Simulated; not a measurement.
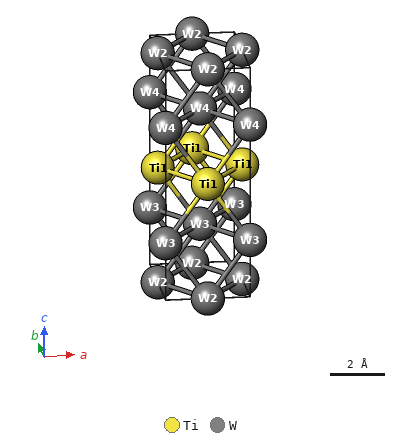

Fig. 1: The structure as given in the input (ball-and-stick view of the cell 2 times as large as that of the calculation, set on its symmetry axes, seen at an oblique angle; atoms are numbered from 1 in the order of the input). An atom can appear more than once, as a periodic image. Near neighbours in the periodic cell (some may lie outside the picture): Ti has 4 Ti at 2.76 Å and 4 W at 2.76 Å; W has 8 W at 2.74 to 2.76 Å; W has 2 Ti at 2.76 Å and 6 W at 2.74 to 2.76 Å.

# Single-point calculation of TiW₃ (charge −6)

The run: single-point calculation of TiW₃ (Cmmm, 4 atoms in the cell, total charge −6). Method and program: DFT, PBE, plane waves, PAW, no spin polarisation.

The structure was made by a generator, so it may or may not be a known phase. Some settings of this run were made unusual or wrong on purpose. Figures and captions count atoms from 1; the log counts them from 0 in places.

The input:
```yaml
crystal:
  lattice:
    - [1.592359296, -2.2596535509, 0.0]
    - [1.592359296, 2.2596535509, 0.0]
    - [0.0, 0.0, 8.9729409924]
  atoms:
    - { symbol: Ti, position: [0.5, 0.5, 0.5] }
    - { symbol: W, position: [0.5, 0.5, 0.0] }
    - { symbol: W, position: [0.0, 0.0, 0.248437185] }
    - { symbol: W, position: [0.0, 0.0, 0.751562815] }
basis:
  ecutwfc: 420
kpoints:
  mp_grid: { grid: [18, 18, 6] }
hamiltonian:
  xc: pbe
scf:
  occupations: { method: gaussian, width: 0.1 }
  max_iter: 60
output:
  forces: true
  eigenvalues: true
  stress: true
total_charge: -6
```

Run as:
```bash
dft run input.yaml --threads 1 --pin off --max-ram 2560MiB --backend cpu --events-out ev --progress --plain --runs-dir out
```

The program's output:
```
Engine: dft, x86_64-unknown-linux-gnu
Pseudopotentials: kind: paw
Pseudopotential: Ti, paw, valence charge 12, recommended cutoff 420 eV (normal), Ti.paw
Pseudopotential: W, paw, valence charge 14, recommended cutoff 420 eV (normal), W.paw
Functional definition: PBE
  parameter kappa = 0.804
  parameter beta = 0.06672455060314922
  exchange = pbe_x(kappa = kappa, mu = beta*pi^2/3)
  correlation = pbe_c(beta = beta)
Crystal: 4 atoms, lattice volume = 64.573 Å³
Basis set: ecut = 420 eV, 1271 PW (Γ), exchange–correlation on 40×40×120 points (8 copies of the dense FFT grid, shifted against one another)
Bands: 36, of which v1, the nominal top of the filled ones, is band 30 counted from 1 (29 counted from 0)
Symmetry: 8 space group operations
Space group: Cmmm (ITA 65), of the structure as read, at distance tolerance 4.0e-5 Å
k-points: 364 of 1944
Non-local potential: Ti, projectors of the file, l = 0: 3, l = 1: 2, l = 2: 3, l = 3: 1
Non-local potential: W, projectors of the file, l = 0: 3, l = 1: 2, l = 2: 2, l = 3: 1
PAW form: soft (Blöchl's): semilocal exchange-correlation on the pseudo side does not see the compensation charge
PAW one-centre angular grid: Ti, 590 points (default); XC on 64 Gauss nodes
PAW one-centre angular grid: W, 590 points (default); XC on 64 Gauss nodes
Initial density: superposition of atomic densities (neutral atoms scaled as one to the charged cell's electrons: chi_scale 0, normalization atom), corrected by the library's trained network
Initial wavefunctions: pseudopotential atomic-orbital guess
Functional: x = pbe(κ = 0.804, μ = 0.2195149727645171), c = pbe(β = 0.06672455060314922)
SCF iter   1: F=—  HF=-33544.534178 eV  |F-HF|=—  |Δ(HF+E_count)|=         —  Δρ=2.23e-1  dr2=8.46e1  ethr=1.77e-3  ⟨swp⟩=5.6  Hψ=52276  notcnv=0
preconditioner: auto → Kerker (q_TF=auto, 2.695 Å⁻¹)  [metal: Δε(μ)=0.002 eV  Ē_g=6.752 eV  σ=0.100 eV  W_gap=0.01  n_scr=18 (ndim 8)  ℏωp=24.5 eV  f_vac=0.000  D(μ)=3.19/eV (n_scr^D=34)]
SCF iter   2: F=—  HF=-33532.562089 eV  |F-HF|=—  |Δ(HF+E_count)|=    1.20e1  Δρ=1.09e-1  dr2=3.21e1  ethr=1.77e-3  ⟨swp⟩=3.8  Hψ=32635  notcnv=0  defer=334
SCF iter   3: F=—  HF=-33528.566637 eV  |F-HF|=—  |Δ(HF+E_count)|=    4.00e0  Δρ=1.93e-2  dr2=3.89e-1  ethr=1.77e-3  ⟨swp⟩=5.0  Hψ=41183  notcnv=0  defer=339
SCF iter   4: F=—  HF=-33528.488944 eV  |F-HF|=—  |Δ(HF+E_count)|=   7.77e-2  Δρ=4.65e-3  dr2=1.27e-1  ethr=6.49e-4  ⟨swp⟩=2.3  Hψ=21717  notcnv=0  defer=351
SCF iter   5: F=—  HF=-33528.476812 eV  |F-HF|=—  |Δ(HF+E_count)|=   1.21e-2  Δρ=1.09e-3  dr2=5.70e-3  ethr=2.12e-4  ⟨swp⟩=1.5  Hψ=13228  notcnv=0  defer=351
SCF iter   6: F=—  HF=-33528.476414 eV  |F-HF|=—  |Δ(HF+E_count)|=   3.97e-4  Δρ=2.34e-4  dr2=4.34e-5  ethr=9.49e-6  ⟨swp⟩=2.1  Hψ=16334  notcnv=0  defer=351
SCF iter   7: F=—  HF=-33528.476442 eV  |F-HF|=—  |Δ(HF+E_count)|=   2.83e-5  Δρ=6.93e-5  dr2=1.38e-5  ethr=7.24e-8  ⟨swp⟩=2.0  Hψ=17689  notcnv=0  defer=350
SCF iter   8: F=—  HF=-33528.476442 eV  |F-HF|=—  |Δ(HF+E_count)|=   6.31e-7  Δρ=9.89e-6  dr2=1.10e-7  ethr=2.31e-8  ⟨swp⟩=1.5  Hψ=13097  notcnv=0  defer=350
SCF iter   9: F=-33528.476442 eV  HF=-33528.476442 eV  |F-HF|=2.52e-9  |Δ(HF+E_count)|=   1.38e-8  Δρ=2.30e-6  dr2=3.65e-9  ethr=1.67e-10  ⟨swp⟩=9.7  Hψ=57529  notcnv=0
SCF 1 converged in 9 iterations: F = -33528.476442 eV  dr2 = 3.65e-9
  greatest PAW one-centre occupation: 1.001 electrons in one spin orbital (limit 2), on the Ti atom at site 0 (counted from 0), in its partial waves of l = 1
SCF converged after 9 iterations
Free energy (F): -33528.476442 eV
Harris-Foulkes:  -33528.476442 eV  (|F-HF|=2.52e-9)
Internal energy: -33528.458787 eV  (E = F + TS)
E sigma→0 (E₀):  -33528.467614 eV
Entropy (-TS):   -0.017655 eV (-4.414 meV/atom)
Fermi energy:    21.952456 eV
--- Per-component energies (eV) ---
  E_band       = -271.477686
  E_kinetic    = 1788.857836
  E_local      = -2683.008110  (includes V_loc(G=0)·N_el)
  E_nonlocal   = 41.281042
  E_hartree    = 1046.945250
  E_xc         = -973.779786
  E_vxc        = -936.693875  (∫ρ·V_xc dr)
  E_paw        = -26759.143368  (= ΣΔE_a)
  E_vpaw       = -575.805276  (= ΣTr[D̂ρ^β])
  E_aug_tail   = -0.000070  (compensation charges beyond the density's cutoff)
  E_ewald      = -5989.611581
  E_smearing   = -0.017655  (= −TS)
  E_closure    = 0.000000  (closes the sum)
  E_deformation_potential = -171.887907  (in the stress; not in F)
  Σ components = -33528.476442   (vs F -33528.476442, Δ=0.00e0)
--- Forces (eV/Å), atoms counted from 1 ---
  atom   1  Ti     0.00000000     0.00000000     0.00000000
  atom   2  W      0.00000000     0.00000000     0.00000000
  atom   3  W      0.00000000     0.00000000     0.76084009
  atom   4  W      0.00000000     0.00000000    -0.76084009
  max |Σ_I F_I| component: 1.11e-16 eV/Å
--- Stress (GPa, compression-positive) ---
      -75.345904       0.000000       0.000000
        0.000000     -73.987041       0.000000
        0.000000       0.000000     -75.734510
  P = ⅓ Tr σ = -75.0225 GPa (-750.225 kbar)
--- Band table (eV; the first three rows and the last of 364) ---
  k-point 0: bands = ["-52.8584", "-52.7846", "-52.7462", "-34.9869", "-17.8562", "-17.3054", "-17.0798", "-16.8932", "-16.8567", "-16.7463", "-16.7033", "-16.6782", "-16.6781", "-11.4691", "-11.0383", "-10.8993", "10.2635", "12.3631", "13.0943", "14.9176", "16.7142", "17.6402", "18.2704", "18.4626", "18.6796", "19.3424", "20.1237", "20.1875", "20.7593", "21.7687", "21.8823", "22.0234", "22.4031", "22.5084", "22.5876", "22.6833"]
  k-point 1: bands = ["-52.8584", "-52.7846", "-52.7462", "-34.9869", "-17.8542", "-17.3107", "-17.0796", "-16.8936", "-16.8533", "-16.7461", "-16.7033", "-16.6782", "-16.6781", "-11.4693", "-11.0383", "-10.8993", "10.3148", "12.1581", "13.2122", "14.9768", "16.7228", "17.6068", "18.3202", "18.4967", "18.7250", "19.3924", "19.9256", "20.2327", "20.7478", "21.4680", "21.7473", "22.0961", "22.3974", "22.4560", "22.6936", "23.0655"]
  k-point 2: bands = ["-52.8584", "-52.7847", "-52.7462", "-34.9869", "-17.8502", "-17.3212", "-17.0793", "-16.8945", "-16.8465", "-16.7456", "-16.7033", "-16.6783", "-16.6781", "-11.4696", "-11.0383", "-10.8993", "10.4383", "11.8231", "13.3533", "15.0911", "16.7411", "17.5445", "18.5247", "18.5600", "18.8038", "19.4635", "19.5145", "20.3189", "20.7245", "20.9875", "21.7581", "22.1820", "22.3334", "22.3871", "22.7124", "23.0823"]
  k-point 363: bands = ["-52.7286", "-52.6678", "-52.6419", "-34.8192", "-17.9610", "-17.7918", "-17.6476", "-17.5580", "-17.4948", "-17.3483", "-17.1731", "-17.1084", "-16.7937", "-11.7115", "-11.3627", "-11.3211", "14.0486", "14.3233", "14.4607", "14.6761", "15.7407", "16.8825", "17.1814", "18.5606", "18.5626", "19.0340", "21.1264", "21.7835", "22.8426", "22.8454", "23.1139", "23.2019", "25.0124", "25.1402", "25.3410", "25.5825"]
```

What the run reported:

```tsv
quantity	value
outcome	converged
space group (tolerance 0.01 Å)	Cmmm (65)
electrons treated	60
free energy	−33528.4764 eV
Fermi energy	21.952 eV
gap on the k-point mesh	none (metallic)
pressure	−75.02 GPa
largest force (length of the vector)	0.761 eV/Å
hardware	1 thread of Intel Xeon @ 2.50GHz (Skylake/Cascade Lake), 189 GiB of memory available, shared host
wall time	1.8 min
peak memory	0.8 GiB
```

A setting was made wrong on purpose: a charge that the system can't hold (`total_charge`). The cell cannot bind or give up so many electrons; the background charge dominates. The program still converged, but the numbers can't be taken as results for the intended system. The cell is charged and computed with a neutralising background, so its energy and pressure depend on the cell and aren't those of a real crystal.
